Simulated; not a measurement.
# Density of states of 1T-PbI₂ monolayer compressed by 3 %

1T-PbI₂ monolayer compressed by 3 %, a = 4.418 Å in the plane. A PBEsol calculation by the program (a plane-wave cutoff of 420 eV and 6 × 6 × 1 k-points). The curves are smoothed (Gaussian, σ = 0.18 eV). Zero is the top of the valence band.

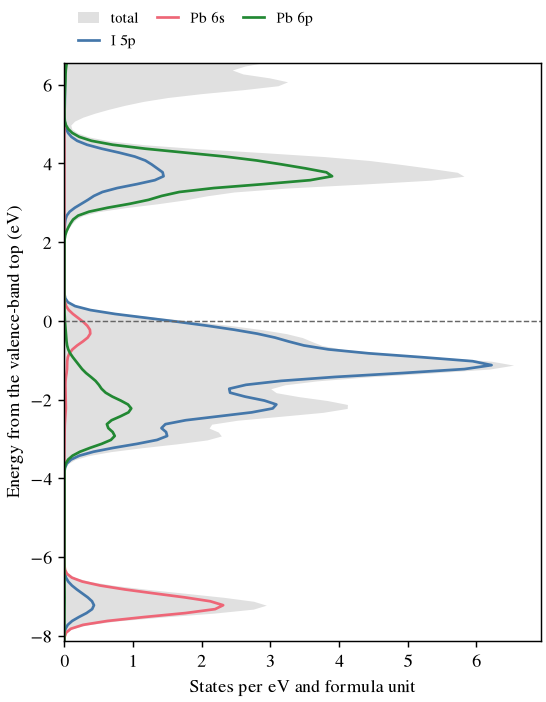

**Which shell makes up most of the top of the valence band?** Nearly all I 5p (90 %), counted over the uppermost 1 eV.

**Which shell gives the states between −7.5 and −6.7 eV, and how many electrons per formula unit do they hold?** Mostly Pb 6s (77 %) with I 5p (15 %); 2 electrons.

**What are the lowest empty states made of?** Mostly Pb 6p (68 %) with I 5p (24 %), counted over 1.5 eV from the edge.

**Where in the plot is the highest peak of filled states, and what makes it?** Near −1.1 eV; almost purely I 5p (96 %).

PBEsol as a rule gives too small a gap. Spin–orbit coupling is left out. It splits the 6p states of Pb by over 1 eV, which narrows such gaps, often by several tenths of an eV.

Cost of the run (SCF, states at listed k-points and DOS, PBEsol, PbI2, 3 atoms, k-mesh 6×6×1, cutoff 420 eV): 7.1 s of wall time on 4 threads of Arm Neoverse V1, shared host.
